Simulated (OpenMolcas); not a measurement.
# Multiconfigurational calculation for Fe⁴⁺

System: Fe⁴⁺, among 3 point charges of −1.62 e at 1.85 Å, trigonal planar (D3h), whose field is part of the energies.
Method: state-averaged SS-CASPT2, IPEA shift 0.25, imaginary shift 0.1 hartree, closed shells 3s 3p correlated, active space 4 electrons in the shell 3d, basis ANO-RCC-VDZP, DKH2 scalar Hamiltonian, spin-orbit coupling by RASSI with atomic mean-field integrals (OpenMolcas).

## Results in brief

```tsv
quantity	value
outcome	converged
energy of the lowest spin-free term	−1273.30772 hartree
energy of the lowest spin-orbit level	−1273.31052 hartree
CASPT2 correlation energy	−0.2302 hartree
largest spread among components of a term	85.1 cm⁻¹
lowest reference weight	0.958
hardware	1 thread of Arm Neoverse V2, 24 GiB of memory available, shared host
wall time	6.5 s
peak memory	0.35 GiB
```

## Remarks

The components of ⁵E, which symmetry makes degenerate, are split by 85 cm⁻¹ in CASPT2, and those of 1 more by over 50 cm⁻¹. This is an artefact; the levels of such states rest on averages and are uncertain by about as much. Caveats: point charges lack covalency, field too small at true ligand charges; small active space favours high spin, ground spin may be wrong.

## Input file
```
&GATEWAY
Coord
1

Fe 0.0 0.0 0.0
Basis=ANO-RCC-VDZP
Group=NoSym
NoMove
AngMom=0.0 0.0 0.0
AMFI
XField
3 Angstrom 0
1.850000 0.000000 0.000000 -1.620000
-0.925000 1.602147 0.000000 -1.620000
-0.925000 -1.602147 0.000000 -1.620000
&SEWARD
&RASSCF
FileOrb=start.orb
Symmetry=1
Spin=5
nActEl=4 0 0
Inactive=9
Ras2=5
CIRoot=5 5 1
SDav=5
CIMx=300
Iter=120 100
PrWF=0.3
OrbListing=Nothing
MaxOrb=0
>>> COPY $Project.JobIph JOB001
&RASSCF
FileOrb=start.orb
Symmetry=1
Spin=3
nActEl=4 0 0
Inactive=9
Ras2=5
CIRoot=45 45 1
SDav=45
CIMx=300
Iter=120 100
PrWF=0.3
OrbListing=Nothing
MaxOrb=0
>>> COPY $Project.JobIph JOB002
&RASSCF
FileOrb=start.orb
Symmetry=1
Spin=1
nActEl=4 0 0
Inactive=9
Ras2=5
CIRoot=50 50 1
SDav=50
CIMx=300
Iter=120 100
PrWF=0.3
OrbListing=Nothing
MaxOrb=0
>>> COPY $Project.JobIph JOB003
&RASSI
NrOfJobIphs=3 5 45 50
1 2 3 4 5
1 2 3 4 5 6 7 8 9 10 11 12 13 14 15 16 17 18 19 20 21 22 23 24 25 26 27
28 29 30 31 32 33 34 35 36 37 38 39 40 41 42 43 44 45
1 2 3 4 5 6 7 8 9 10 11 12 13 14 15 16 17 18 19 20 21 22 23 24 25 26 27
28 29 30 31 32 33 34 35 36 37 38 39 40 41 42 43 44 45 46 47 48 49 50
IphNames
JOB001
JOB002
JOB003
EJob
SpinOrbit
DIPRint=1.0
SOCoupling=1000.0
Subsets=2
Property=9
'ANGMOM' 1 'ANGMOM' 2 'ANGMOM' 3 'MLTPL  1' 1 'MLTPL  1' 2 'MLTPL  1' 3
'AMFI' 1 'AMFI' 2 'AMFI' 3
SOProperty=3
'ANGMOM' 1 'ANGMOM' 2 'ANGMOM' 3
>>> COPY JOB001 $Project.JobIph
&CASPT2
Multistate=5 1 2 3 4 5
NoMult
Frozen=5
IPEA=0.25
Imaginary=0.1
MaxIter=60
WThr=0.0 0.3 0.05
PrWF=0.5
NoMix
>>> COPY JOB002 $Project.JobIph
&CASPT2
Multistate=45 1 2 3 4 5 6 7 8 9 10 11 12 13 14 15 16 17 18 19 20 21 22
23 24 25 26 27 28 29 30 31 32 33 34 35 36 37 38 39 40 41 42 43 44 45
NoMult
Frozen=5
IPEA=0.25
Imaginary=0.1
MaxIter=60
WThr=0.0 0.3 0.05
PrWF=0.5
NoMix
>>> COPY JOB003 $Project.JobIph
&CASPT2
Multistate=50 1 2 3 4 5 6 7 8 9 10 11 12 13 14 15 16 17 18 19 20 21 22
23 24 25 26 27 28 29 30 31 32 33 34 35 36 37 38 39 40 41 42 43 44 45 46
47 48 49 50
NoMult
Frozen=5
IPEA=0.25
Imaginary=0.1
MaxIter=60
WThr=0.0 0.3 0.05
PrWF=0.5
NoMix
```

The file start.orb holds starting orbitals from an earlier step. A driver script formed the levels outside the program, from RASSI's spin-orbit matrix and the CASPT2 energies (for multi-state variants, the effective Hamiltonian), averaged over the components of each term or state. The log and the time are those of the CASPT2 step.

Command:
```bash
OMP_NUM_THREADS=1 MOLCAS_MEM=1689 MOLCAS_PROJECT=a pymolcas a.inp > a.log  # once for each step of the input, in one work folder
```

## Output (extracts)
```
--- CASPT2 ---
Orbital specifications:
      -----------------------

      Symmetry species                           1
                                                 a
      Frozen orbitals                            5
      Inactive orbitals                          4
      Active orbitals                            5
      Secondary orbitals                        20
      Deleted orbitals                           0
      Number of basis functions                 34
Type of calculation                        SS-CASPT2
      Fock operator                              state-specific
      IPEA shift                                 0.25
      Real shift                                 0.00
      Imaginary shift                            0.10
      The input orbitals will be transformed to quasi-canonical
Reference energy:       -1273.0775409717
      E2 (Non-variational):      -0.2303278565
      Shift correction:          -0.0000482077
      E2 (Variational):          -0.2303760642
      Total energy:           -1273.3079170359
      Residual norm:              0.0000003608
      Reference weight:           0.96913
      Contributions to the CASPT2 correlation energy
      Active & Virtual Only:         -0.0251150868
      One Inactive Excited:          -0.1143857933
      Two Inactive Excited:          -0.0908269765
Reference energy:       -1273.0775409717
      E2 (Non-variational):      -0.2299407362
      Shift correction:          -0.0000478080
      E2 (Variational):          -0.2299885441
      Total energy:           -1273.3075295158
      Residual norm:              0.0000003406
      Reference weight:           0.96925
      Contributions to the CASPT2 correlation energy
      Active & Virtual Only:         -0.0249101196
      One Inactive Excited:          -0.1142418379
      Two Inactive Excited:          -0.0907887788
::    CASPT2 Root  1     Total energy:  -1273.30791704
::    CASPT2 Root  2     Total energy:  -1273.30752952
::    CASPT2 Root  3     Total energy:  -1273.28198809
::    CASPT2 Root  4     Total energy:  -1273.28198816
::    CASPT2 Root  5     Total energy:  -1273.27689397
--- CASPT2 ---
Orbital specifications:
      -----------------------

      Symmetry species                           1
                                                 a
      Frozen orbitals                            5
      Inactive orbitals                          4
      Active orbitals                            5
      Secondary orbitals                        20
      Deleted orbitals                           0
      Number of basis functions                 34
Type of calculation                        SS-CASPT2
      Fock operator                              state-specific
      IPEA shift                                 0.25
      Real shift                                 0.00
      Imaginary shift                            0.10
      The input orbitals will be transformed to quasi-canonical
Reference energy:       -1272.9496694047
      E2 (Non-variational):      -0.2323773662
      Shift correction:          -0.0000508938
      E2 (Variational):          -0.2324282600
      Total energy:           -1273.1820976647
      Residual norm:              0.0000001802
      Reference weight:           0.96858
      Contributions to the CASPT2 correlation energy
      Active & Virtual Only:         -0.0238366836
      One Inactive Excited:          -0.1225673873
      Two Inactive Excited:          -0.0859732952
Reference energy:       -1272.9496694047
      E2 (Non-variational):      -0.2323522763
      Shift correction:          -0.0000509797
      E2 (Variational):          -0.2324032560
      Total energy:           -1273.1820726606
      Residual norm:              0.0000001817
      Reference weight:           0.96858
      Contributions to the CASPT2 correlation energy
      Active & Virtual Only:         -0.0238591387
      One Inactive Excited:          -0.1225253555
      Two Inactive Excited:          -0.0859677821
::    CASPT2 Root  1     Total energy:  -1273.18209766
::    CASPT2 Root  2     Total energy:  -1273.18207266
::    CASPT2 Root  3     Total energy:  -1273.18333743
::    CASPT2 Root  4     Total energy:  -1273.18333743
::    CASPT2 Root  5     Total energy:  -1273.18266639
::    CASPT2 Root  6     Total energy:  -1273.18284284
::    CASPT2 Root  7     Total energy:  -1273.18283583
::    CASPT2 Root  8     Total energy:  -1273.17947774
::    CASPT2 Root  9     Total energy:  -1273.17945920
::    CASPT2 Root 10     Total energy:  -1273.17703611
::    CASPT2 Root 11     Total energy:  -1273.17532653
::    CASPT2 Root 12     Total energy:  -1273.17531723
::    CASPT2 Root 13     Total energy:  -1273.16165472
::    CASPT2 Root 14     Total energy:  -1273.16165471
::    CASPT2 Root 15     Total energy:  -1273.17185637
::    CASPT2 Root 16     Total energy:  -1273.17185227
::    CASPT2 Root 17     Total energy:  -1273.16875254
::    CASPT2 Root 18     Total energy:  -1273.16874196
::    CASPT2 Root 19     Total energy:  -1273.15884154
::    CASPT2 Root 20     Total energy:  -1273.15928473
::    CASPT2 Root 21     Total energy:  -1273.15928471
::    CASPT2 Root 22     Total energy:  -1273.15506310
::    CASPT2 Root 23     Total energy:  -1273.15320290
::    CASPT2 Root 24     Total energy:  -1273.15320285
::    CASPT2 Root 25     Total energy:  -1273.14805712
::    CASPT2 Root 26     Total energy:  -1273.14815210
::    CASPT2 Root 27     Total energy:  -1273.14397208
::    CASPT2 Root 28     Total energy:  -1273.14398355
::    CASPT2 Root 29     Total energy:  -1273.14090409
::    CASPT2 Root 30     Total energy:  -1273.14088993
--- CASPT2 ---
Orbital specifications:
      -----------------------

      Symmetry species                           1
                                                 a
      Frozen orbitals                            5
      Inactive orbitals                          4
      Active orbitals                            5
      Secondary orbitals                        20
      Deleted orbitals                           0
      Number of basis functions                 34
Type of calculation                        SS-CASPT2
      Fock operator                              state-specific
      IPEA shift                                 0.25
      Real shift                                 0.00
      Imaginary shift                            0.10
      The input orbitals will be transformed to quasi-canonical
Reference energy:       -1272.8952786730
      E2 (Non-variational):      -0.2327275884
      Shift correction:          -0.0000513303
      E2 (Variational):          -0.2327789187
      Total energy:           -1273.1280575917
      Residual norm:              0.0000001500
      Reference weight:           0.96853
      Contributions to the CASPT2 correlation energy
      Active & Virtual Only:         -0.0224181728
      One Inactive Excited:          -0.1286122007
      Two Inactive Excited:          -0.0816972149
Reference energy:       -1272.8940549320
      E2 (Non-variational):      -0.2331892250
      Shift correction:          -0.0000513807
      E2 (Variational):          -0.2332406057
      Total energy:           -1273.1272955377
      Residual norm:              0.0000001442
      Reference weight:           0.96844
      Contributions to the CASPT2 correlation energy
      Active & Virtual Only:         -0.0224194507
      One Inactive Excited:          -0.1288418010
      Two Inactive Excited:          -0.0819279733
::    CASPT2 Root  1     Total energy:  -1273.12805759
::    CASPT2 Root  2     Total energy:  -1273.12729554
::    CASPT2 Root  3     Total energy:  -1273.12729508
::    CASPT2 Root  4     Total energy:  -1273.12391135
::    CASPT2 Root  5     Total energy:  -1273.12398479
::    CASPT2 Root  6     Total energy:  -1273.12363213
::    CASPT2 Root  7     Total energy:  -1273.12361287
::    CASPT2 Root  8     Total energy:  -1273.12297924
::    CASPT2 Root  9     Total energy:  -1273.12310133
::    CASPT2 Root 10     Total energy:  -1273.11931019
::    CASPT2 Root 11     Total energy:  -1273.11932584
::    CASPT2 Root 12     Total energy:  -1273.10527384
::    CASPT2 Root 13     Total energy:  -1273.10531829
::    CASPT2 Root 14     Total energy:  -1273.10381300
::    CASPT2 Root 15     Total energy:  -1273.10381308
::    CASPT2 Root 16     Total energy:  -1273.11808804
::    CASPT2 Root 17     Total energy:  -1273.11795089
::    CASPT2 Root 18     Total energy:  -1273.12016464
::    CASPT2 Root 19     Total energy:  -1273.11859552
::    CASPT2 Root 20     Total energy:  -1273.11859246
::    CASPT2 Root 21     Total energy:  -1273.09744975
::    CASPT2 Root 22     Total energy:  -1273.09725240
::    CASPT2 Root 23     Total energy:  -1273.10577100
::    CASPT2 Root 24     Total energy:  -1273.07534321
::    CASPT2 Root 25     Total energy:  -1273.07534323
::    CASPT2 Root 26     Total energy:  -1273.07464197
::    CASPT2 Root 27     Total energy:  -1273.07485537
::    CASPT2 Root 28     Total energy:  -1273.07741534
::    CASPT2 Root 29     Total energy:  -1273.05510169
::    CASPT2 Root 30     Total energy:  -1273.04689516
```

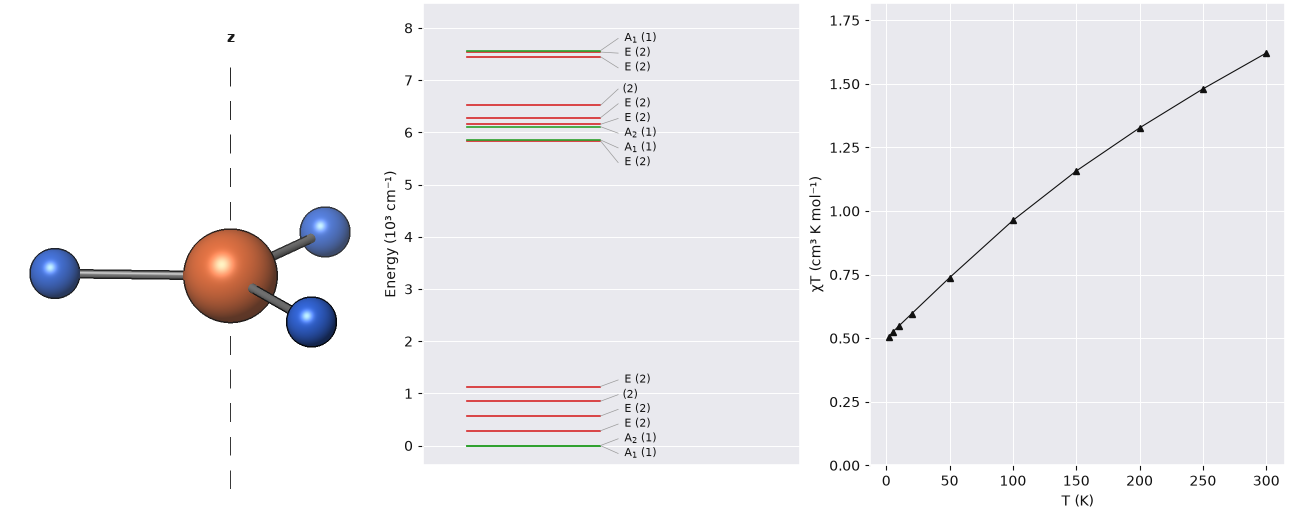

Fig. 1: Fe⁴⁺ (3d⁴) among 3 point charges of −1.62 e at 1.85 Å, arranged as: trigonal planar (D3h), with its levels and susceptibility. Labels give the representation in O, Td, D4 or D3 as the site allows (double group for half-integer spin) where it could be assigned and, in brackets, the degeneracy; spin-free states, where drawn, share the zero of the spin-orbit levels. Powder susceptibility by Van Vleck's formula. The ground level is A₁, non-degenerate, 100 % from states of spin multiplicity 5. The next level lies only 0.49 cm⁻¹ higher, so the two form a quasi-doublet; the first real gap is 283 cm⁻¹. χT is 0.505 cm³ K mol⁻¹ at 2 K and 1.62 at 300 K, an effective moment of 3.60 μB.
